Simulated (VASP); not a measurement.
# Gap, carriers and strain in Cu2O, part 6 of 7

The runs below take Cu2O at its given cell and follow the band edges through several levels. The start is a cell from a database of measured crystal structures.

VASP 6.6.1, plane waves and PAW; the level of theory is named at each step.

So far, least gap on mesh and path (eV): step 3 (bands on a dense mesh) 0.491; step 6 (k-mesh 6×6×6, points per path segment 16) 0.491; step 8 (k-mesh 6×6×6, points per path segment 16, strain hydrostatic …) 0.525.

The database entry behind the starting cell differs from later determinations by our own check (0.1 to 0.3 % short, probably kX units), so it need not match the best structure at ambient conditions.

## 11. Strained cell, atoms relaxed, strain along x -0.5 %

Level of this step: PBEsol; plane waves and PAW (Cu, O) (VASP).

INCAR reads:

```
SYSTEM = Cu2O
PREC = Accurate
ENCUT = 520
EDIFF = 1E-06
NELM = 100
ISMEAR = 0
SIGMA = 0.02
LREAL = .FALSE.
ALGO = Normal
GGA = PS
NBANDS = 34
LORBIT = 11
LWAVE = .FALSE.
LCHARG = .FALSE.
KPAR = 4
IBRION = 2
NSW = 30
ISIF = 2
EDIFFG = -0.003
```

POSCAR reads:

```
Cu2O
1.0
    4.2387000000      0.0000000000      0.0000000000
    0.0000000000      4.2600000000      0.0000000000
    0.0000000000      0.0000000000      4.2600000000
Cu O
4 2
Direct
    0.2500000000      0.2500000000      0.2500000000
    0.2500000000      0.7500000000      0.7500000000
    0.7500000000      0.7500000000      0.2500000000
    0.7500000000      0.2500000000      0.7500000000
    0.0000000000      0.0000000000      0.0000000000
    0.5000000000      0.5000000000      0.5000000000
```

KPOINTS reads:

```
Automatic mesh
0
Gamma
6 6 6
0 0 0
```

The projector-augmented-wave data sets are Cu and O (PBE family, release 64).

Command:

```console
> mpirun -np 4 vasp_std
```

What it wrote:

```text
[... set-up lines as in an earlier step ...]
 entering main loop
       N       E                     dE             d eps       ncg     rms          rms(c)
DAV:   1     0.528172574187E+03    0.52817E+03   -0.25456E+04  2720   0.260E+03
DAV:   2     0.559574362136E+02   -0.47222E+03   -0.45764E+03  2736   0.471E+02
DAV:   3    -0.302171903685E+02   -0.86175E+02   -0.83044E+02  3746   0.224E+02
DAV:   4    -0.361760408143E+02   -0.59589E+01   -0.58522E+01  4160   0.649E+01
[...]
DAV:  13    -0.299361453940E+02    0.22652E-05   -0.21882E-04  3608   0.235E-01    0.160E-02
DAV:  14    -0.299361414568E+02    0.39371E-05   -0.24466E-05  3646   0.108E-01    0.421E-03
DAV:  15    -0.299361412044E+02    0.25240E-06   -0.82038E-07  1576   0.169E-02
   1 F= -.29936141E+02 E0= -.29936141E+02  d E =-.299361E+02
[...]
reached required accuracy - stopping structural energy minimisation
```

It took 15 s on 4 MPI ranks of AMD EPYC 9R45, shared host; peak memory 0.81 GiB.

OUTCAR, selected parts (step 11):

```text
  Total       -0.8439983     -0.8894057     -0.8894057      0.0000000     -0.0000000      0.0000000
  in kB      -17.5792472    -18.5250174    -18.5250174      0.0000000     -0.0000000      0.0000000
  external PRESSURE =     -18.2097607 kB  Pullay stress =       0.0000000 kB

 POSITION                                       TOTAL-FORCE (eV/Angst)
 -----------------------------------------------------------------------------------
      1.05967      1.06500      1.06500         0.000000     -0.000000      0.000000
      1.05967      3.19500      3.19500         0.000000      0.000000     -0.000000
      3.17902      3.19500      1.06500        -0.000000     -0.000000     -0.000000
      3.17902      1.06500      3.19500        -0.000000      0.000000     -0.000000
      0.00000      0.00000      0.00000        -0.000000      0.000000     -0.000000
      2.11935      2.13000      2.13000        -0.000000      0.000000     -0.000000
 -----------------------------------------------------------------------------------
    total drift:                               -0.000000      0.000000      0.000000

  FREE ENERGIE OF THE ION-ELECTRON SYSTEM (eV)
  ---------------------------------------------------
  free  energy   TOTEN  =       -29.9361412044 eV

  energy  without entropy=      -29.9361412044  energy(sigma->0) =      -29.93614120

[... 1 part as in an earlier step ...]

[... 3 further parts left out ...]
[key lines of the parts left out:]
E-fermi :   4.7932
```

The run keeps the 16 symmetry operations of its start, so it cannot find a distortion of lower symmetry.

The forces vanish from the start, and no atom moves.

## 12. Bands of the strained cell, strain along x -0.5 %

Changes to INCAR since step 11:

```diff
@@ -10,3 +10,3 @@
 GGA = PS
-NBANDS = 34
+NBANDS = 44
 LORBIT = 11
@@ -15,5 +15,2 @@
 KPAR = 4
-IBRION = 2
-NSW = 30
 ISIF = 2
-EDIFFG = -0.003
```

POSCAR is that of step 11.

KPOINTS is that of step 11.

KPOINTS_OPT reads:

```
Line mode
16
Line-mode
Reciprocal
  0.00000000   0.00000000   0.00000000 GAMMA
  0.00000000   0.00000000   0.50000000 X

  0.00000000   0.00000000   0.50000000 X
  0.00000000   0.50000000   0.50000000 M

  0.00000000   0.50000000   0.50000000 M
  0.00000000   0.00000000   0.00000000 GAMMA

  0.00000000   0.00000000   0.00000000 GAMMA
  0.50000000   0.00000000   0.00000000 Z

  0.50000000   0.00000000   0.00000000 Z
  0.50000000   0.00000000   0.50000000 R

  0.50000000   0.00000000   0.50000000 R
  0.50000000   0.50000000   0.50000000 A

  0.50000000   0.50000000   0.50000000 A
  0.50000000   0.00000000   0.00000000 Z

  0.00000000   0.00000000   0.50000000 X
  0.50000000   0.00000000   0.50000000 R

  0.00000000   0.50000000   0.50000000 M
  0.50000000   0.50000000   0.50000000 A
```

Command:

```console
> mpirun -np 4 vasp_std
```

What it wrote:

```text
[... set-up lines as in an earlier step ...]
 entering main loop
       N       E                     dE             d eps       ncg     rms          rms(c)
DAV:   1     0.556978834702E+03    0.55698E+03   -0.23540E+04  3556   0.201E+03
DAV:   2     0.648592699996E+02   -0.49212E+03   -0.45245E+03  3528   0.413E+02
DAV:   3    -0.303776113395E+02   -0.95237E+02   -0.88664E+02  3792   0.191E+02
DAV:   4    -0.361728802331E+02   -0.57953E+01   -0.57134E+01  4784   0.569E+01
[...]
DAV:  12    -0.299361408182E+02    0.60647E-04   -0.23180E-04  4904   0.164E-01    0.147E-02
DAV:  13    -0.299361415664E+02   -0.74821E-06   -0.48347E-05  5012   0.847E-02    0.605E-03
DAV:  14    -0.299361413605E+02    0.20591E-06   -0.39730E-06  3308   0.290E-02
   1 F= -.29936141E+02 E0= -.29936141E+02  d E =-.551540E-29
 Start KPOINTS_OPT (optional k-point list driver)
k-point batch [1-40\144]
       N       E                     dE             ncg
DAV:   1     0.240468770028E+05   -0.21746E+05     3544
DAV:   2     0.499048538169E+04   -0.19056E+05     3520
DAV:   3     0.126563080884E+04   -0.37249E+04     3764
DAV:   4     0.103122598243E+04   -0.23440E+03     4516
[...]
DAV:   8     0.102765216405E+04   -0.14744E-03     3972
DAV:   9     0.102765215613E+04   -0.79143E-05     3188
DAV:  10     0.102765215527E+04   -0.86165E-06     2424
[...]
k-point batch [121-144\144]
       N       E                     dE             ncg
DAV:   1     0.357770046464E+05   -0.29367E+05     2156
DAV:   2     0.243136005828E+05   -0.11463E+05     2112
DAV:   3     0.220885045362E+05   -0.22251E+04     2264
DAV:   4     0.219581111593E+05   -0.13039E+03     2716
[...]
DAV:   8     0.219562629345E+05   -0.69364E-04     2344
DAV:   9     0.219562629311E+05   -0.34169E-05     1888
DAV:  10     0.219562629307E+05   -0.44031E-06     1364
```

It took 53 s on 4 MPI ranks; peak memory 1.1 GiB.

Parts of OUTCAR (step 12):

```text
  Total       -0.7879182     -0.8333357     -0.8333357      0.0000000      0.0000000      0.0000000
  in kB      -16.4111820    -17.3571600    -17.3571600      0.0000000      0.0000000      0.0000000
  external PRESSURE =     -17.0418340 kB  Pullay stress =       0.0000000 kB

 POSITION                                       TOTAL-FORCE (eV/Angst)
 -----------------------------------------------------------------------------------
      1.05967      1.06500      1.06500        -0.000000      0.000000     -0.000000
      1.05967      3.19500      3.19500        -0.000000     -0.000000     -0.000000
      3.17902      3.19500      1.06500         0.000000     -0.000000      0.000000
      3.17902      1.06500      3.19500         0.000000      0.000000      0.000000
      0.00000      0.00000      0.00000         0.000000      0.000000     -0.000000
      2.11935      2.13000      2.13000         0.000000      0.000000      0.000000
 -----------------------------------------------------------------------------------
    total drift:                               -0.000000      0.000000      0.000000

  FREE ENERGIE OF THE ION-ELECTRON SYSTEM (eV)
  ---------------------------------------------------
  free  energy   TOTEN  =       -29.9361413605 eV

  energy  without entropy=      -29.9361413605  energy(sigma->0) =      -29.93614136

[... 1 part as in an earlier step ...]

[... 2 further parts left out ...]
[key lines of the parts left out:]
E-fermi :   4.8260
```

Electronic bands along the path, in eV, zero at the valence-band top; v1 is the highest filled band, c1 the lowest empty one:

| point | v4 | v3 | v2 | v1 | c1 | c2 | c3 | c4 |
| --- | --- | --- | --- | --- | --- | --- | --- | --- |
| Γ | -1.59 | -0.01 | -0.01 | 0.00 | 0.49 | 1.13 | 1.17 | 7.89 |
| X | -1.21 | -1.21 | -0.41 | -0.41 | 2.23 | 2.23 | 4.17 | 4.17 |
| M | -1.22 | -1.22 | -0.68 | -0.68 | 1.85 | 1.85 | 3.82 | 3.82 |
| Γ | -1.59 | -0.01 | -0.01 | 0.00 | 0.49 | 1.13 | 1.17 | 7.89 |
| Z | -1.21 | -1.21 | -0.42 | -0.42 | 2.23 | 2.23 | 4.17 | 4.17 |
| R | -1.22 | -1.22 | -0.67 | -0.67 | 1.85 | 1.85 | 3.82 | 3.82 |
| A | -1.03 | -0.58 | -0.58 | -0.58 | 2.37 | 2.37 | 2.40 | 4.86 |
| Z | -1.21 | -1.21 | -0.42 | -0.42 | 2.23 | 2.23 | 4.17 | 4.17 |
| jump to X | -1.21 | -1.21 | -0.41 | -0.41 | 2.23 | 2.23 | 4.17 | 4.17 |
| R | -1.22 | -1.22 | -0.67 | -0.67 | 1.85 | 1.85 | 3.82 | 3.82 |
| jump to M | -1.22 | -1.22 | -0.68 | -0.68 | 1.85 | 1.85 | 3.82 | 3.82 |
| A | -1.03 | -0.58 | -0.58 | -0.58 | 2.37 | 2.37 | 2.40 | 4.86 |

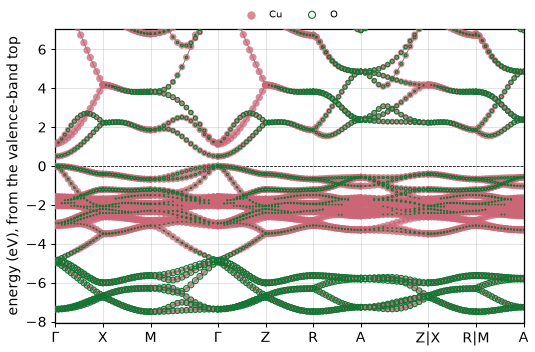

Electronic bands along the path; dots are coloured as in the legend, and their area grows with the weight.

Between step 6 and this run (strain along x -0.5 %) the value for the least gap on mesh and path moves from 0.491 eV to 0.494 eV.

## 13. Strained cell, atoms relaxed, strain along x 0.5 %

Changes to INCAR since step 12:

```diff
@@ -10,3 +10,3 @@
 GGA = PS
-NBANDS = 44
+NBANDS = 34
 LORBIT = 11
@@ -15,2 +15,5 @@
 KPAR = 4
+IBRION = 2
+NSW = 30
 ISIF = 2
+EDIFFG = -0.003
```

Changes to POSCAR since step 12:

```diff
@@ -2,3 +2,3 @@
 1.0
-    4.2387000000      0.0000000000      0.0000000000
+    4.2813000000      0.0000000000      0.0000000000
     0.0000000000      4.2600000000      0.0000000000
```

KPOINTS is that of step 12.

Command:

```console
> mpirun -np 4 vasp_std
```

What it wrote:

```text
[... set-up lines as in an earlier step ...]
 entering main loop
       N       E                     dE             d eps       ncg     rms          rms(c)
DAV:   1     0.528560821478E+03    0.52856E+03   -0.25495E+04  2720   0.258E+03
DAV:   2     0.549070565576E+02   -0.47365E+03   -0.46011E+03  2744   0.471E+02
DAV:   3    -0.304958539498E+02   -0.85403E+02   -0.82247E+02  3794   0.223E+02
DAV:   4    -0.361525277928E+02   -0.56567E+01   -0.55688E+01  4138   0.642E+01
[...]
DAV:  13    -0.299254539042E+02    0.32880E-05   -0.22196E-04  3606   0.233E-01    0.155E-02
DAV:  14    -0.299254501528E+02    0.37515E-05   -0.23823E-05  3672   0.107E-01    0.450E-03
DAV:  15    -0.299254498587E+02    0.29404E-06   -0.85332E-07  1570   0.175E-02
   1 F= -.29925450E+02 E0= -.29925450E+02  d E =-.299254E+02
[...]
reached required accuracy - stopping structural energy minimisation
```

Elapsed: 15 s, on 4 MPI ranks; peak memory 0.82 GiB; 60 s of CPU time.

Parts of OUTCAR (step 13):

```text
  Total       -1.4899724     -1.4426555     -1.4426555     -0.0000000      0.0000000      0.0000000
  in kB      -30.7251450    -29.7494096    -29.7494096     -0.0000000      0.0000000      0.0000000
  external PRESSURE =     -30.0746547 kB  Pullay stress =       0.0000000 kB

 POSITION                                       TOTAL-FORCE (eV/Angst)
 -----------------------------------------------------------------------------------
      1.07032      1.06500      1.06500        -0.000000      0.000000     -0.000000
      1.07032      3.19500      3.19500         0.000000     -0.000000      0.000000
      3.21097      3.19500      1.06500         0.000000      0.000000      0.000000
      3.21097      1.06500      3.19500        -0.000000      0.000000      0.000000
      0.00000      0.00000      0.00000         0.000000     -0.000000      0.000000
      2.14065      2.13000      2.13000         0.000000     -0.000000      0.000000
 -----------------------------------------------------------------------------------
    total drift:                               -0.000000      0.000000      0.000000

  FREE ENERGIE OF THE ION-ELECTRON SYSTEM (eV)
  ---------------------------------------------------
  free  energy   TOTEN  =       -29.9254498587 eV

  energy  without entropy=      -29.9254498587  energy(sigma->0) =      -29.92544986

[... 2 parts as in an earlier step ...]

[... 2 further parts left out ...]
[key lines of the parts left out:]
E-fermi :   4.6432
```

The forces vanish from the start, and no atom moves.

## 14. Bands of the strained cell, strain along x 0.5 %

Changes to INCAR since step 13:

```diff
@@ -10,3 +10,3 @@
 GGA = PS
-NBANDS = 34
+NBANDS = 44
 LORBIT = 11
@@ -15,5 +15,2 @@
 KPAR = 4
-IBRION = 2
-NSW = 30
 ISIF = 2
-EDIFFG = -0.003
```

POSCAR is that of step 13.

KPOINTS is that of step 13.

KPOINTS_OPT is that of step 12.

Command:

```console
> mpirun -np 4 vasp_std
```

What it wrote:

```text
[... set-up lines as in an earlier step ...]
 entering main loop
       N       E                     dE             d eps       ncg     rms          rms(c)
DAV:   1     0.558703502631E+03    0.55870E+03   -0.23703E+04  3560   0.201E+03
DAV:   2     0.643684253197E+02   -0.49434E+03   -0.45452E+03  3520   0.412E+02
DAV:   3    -0.304025260034E+02   -0.94771E+02   -0.87913E+02  3768   0.190E+02
DAV:   4    -0.361401683550E+02   -0.57376E+01   -0.56556E+01  4892   0.565E+01
[...]
DAV:  12    -0.299254496003E+02    0.65071E-04   -0.24847E-04  4912   0.170E-01    0.157E-02
DAV:  13    -0.299254502949E+02   -0.69463E-06   -0.54099E-05  4972   0.920E-02    0.644E-03
DAV:  14    -0.299254500286E+02    0.26631E-06   -0.46269E-06  3696   0.315E-02
   1 F= -.29925450E+02 E0= -.29925450E+02  d E =-.106260E-34
 Start KPOINTS_OPT (optional k-point list driver)
k-point batch [1-40\144]
       N       E                     dE             ncg
DAV:   1     0.236915835562E+05   -0.22470E+05     3552
DAV:   2     0.472983434132E+04   -0.18962E+05     3520
DAV:   3     0.109811596266E+04   -0.36317E+04     3776
DAV:   4     0.877315459848E+03   -0.22080E+03     4680
[...]
DAV:   8     0.874455638758E+03   -0.10688E-03     4028
DAV:   9     0.874455633288E+03   -0.54698E-05     2964
DAV:  10     0.874455632556E+03   -0.73217E-06     2328
[...]
k-point batch [121-144\144]
       N       E                     dE             ncg
DAV:   1     0.358897006525E+05   -0.29665E+05     2148
DAV:   2     0.245434245854E+05   -0.11346E+05     2112
DAV:   3     0.223751740576E+05   -0.21683E+04     2284
DAV:   4     0.222528114989E+05   -0.12236E+03     2772
[...]
DAV:   8     0.222512958213E+05   -0.56508E-04     2268
DAV:   9     0.222512958184E+05   -0.29090E-05     1864
DAV:  10     0.222512958180E+05   -0.42680E-06     1380
```

Run time: 53 s. Hardware: 4 MPI ranks; peak memory 1.1 GiB; 3.5 min of CPU time.

From OUTCAR (step 14):

```text
  Total       -1.4330350     -1.3856704     -1.3856704     -0.0000000      0.0000000      0.0000000
  in kB      -29.5510237    -28.5743039    -28.5743039     -0.0000000      0.0000000      0.0000000
  external PRESSURE =     -28.8998772 kB  Pullay stress =       0.0000000 kB

 POSITION                                       TOTAL-FORCE (eV/Angst)
 -----------------------------------------------------------------------------------
      1.07032      1.06500      1.06500         0.000000      0.000000     -0.000000
      1.07032      3.19500      3.19500         0.000000     -0.000000      0.000000
      3.21097      3.19500      1.06500        -0.000000     -0.000000      0.000000
      3.21097      1.06500      3.19500        -0.000000      0.000000      0.000000
      0.00000      0.00000      0.00000         0.000000      0.000000     -0.000000
      2.14065      2.13000      2.13000         0.000000      0.000000     -0.000000
 -----------------------------------------------------------------------------------
    total drift:                               -0.000000      0.000000      0.000000

  FREE ENERGIE OF THE ION-ELECTRON SYSTEM (eV)
  ---------------------------------------------------
  free  energy   TOTEN  =       -29.9254500286 eV

  energy  without entropy=      -29.9254500286  energy(sigma->0) =      -29.92545003

[... 2 parts as in an earlier step ...]

[... 1 further part left out ...]
[key lines of the parts left out:]
E-fermi :   4.7266
```

Electronic bands along the path, in eV, zero at the valence-band top; v1 is the highest filled band, c1 the lowest empty one:

| point | v4 | v3 | v2 | v1 | c1 | c2 | c3 | c4 |
| --- | --- | --- | --- | --- | --- | --- | --- | --- |
| Γ | -1.56 | -0.01 | 0.00 | 0.00 | 0.48 | 1.17 | 1.21 | 7.81 |
| X | -1.18 | -1.18 | -0.41 | -0.41 | 2.21 | 2.21 | 4.18 | 4.18 |
| M | -1.20 | -1.20 | -0.66 | -0.66 | 1.85 | 1.85 | 3.81 | 3.81 |
| Γ | -1.56 | -0.01 | 0.00 | 0.00 | 0.48 | 1.17 | 1.21 | 7.81 |
| Z | -1.18 | -1.18 | -0.40 | -0.40 | 2.21 | 2.21 | 4.18 | 4.18 |
| R | -1.20 | -1.20 | -0.66 | -0.66 | 1.85 | 1.85 | 3.80 | 3.80 |
| A | -1.02 | -0.57 | -0.57 | -0.57 | 2.38 | 2.41 | 2.41 | 4.82 |
| Z | -1.18 | -1.18 | -0.40 | -0.40 | 2.21 | 2.21 | 4.18 | 4.18 |
| jump to X | -1.18 | -1.18 | -0.41 | -0.41 | 2.21 | 2.21 | 4.18 | 4.18 |
| R | -1.20 | -1.20 | -0.66 | -0.66 | 1.85 | 1.85 | 3.80 | 3.80 |
| jump to M | -1.20 | -1.20 | -0.66 | -0.66 | 1.85 | 1.85 | 3.81 | 3.81 |
| A | -1.02 | -0.57 | -0.57 | -0.57 | 2.38 | 2.41 | 2.41 | 4.82 |

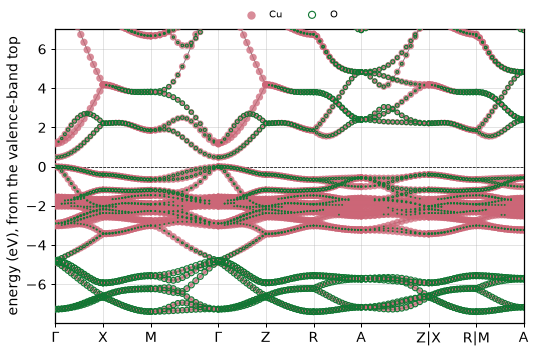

Electronic bands along the path; dots are coloured as in the legend, and their area grows with the weight.

For the least gap on mesh and path, step 6 gave 0.491 eV; this run, with strain along x 0.5 %, gives 0.475 eV.

## 15. Deformation of the gap

This step: gap under strain, PBEsol; plane waves and PAW (VASP 6.6.1).

The slopes are differences of the gaps above.

No new run; the numbers come from the runs before.

Linear strain along the axis, or along all three; slopes differ where strain splits an edge or moves it to another point. Gap under strain:

| strain | gap at -0.5 % (eV) | gap unstrained (eV) | gap at +0.5 % (eV) | slope under compression (eV per unit strain) | slope under tension (eV per unit strain) |
| --- | --- | --- | --- | --- | --- |
| hydrostatic | 0.5255 | 0.4907 | 0.4572 | -6.96 | -6.7 |
| along x | 0.4938 | 0.4907 | 0.4752 | -0.62 | -3.1 |

(Continued in part 7 of 7.)

[Lines on the potential files, build, host, timing and source positions are cut from VASP's logs without a mark.]

[Logs are printed without paths, hosts, clocks, repeated set-up lines and the standing remarks that a program may print on its own settings, such as how far it seeks lower states.]

[Hosts, paths, dates, database ids (printed as entryN), source tags and the programs' standing remarks are cut or masked in the printed files.]

[In band tables of VASP the shares of atoms and orbitals are scaled to a sum of 1 inside the atoms' spheres.]
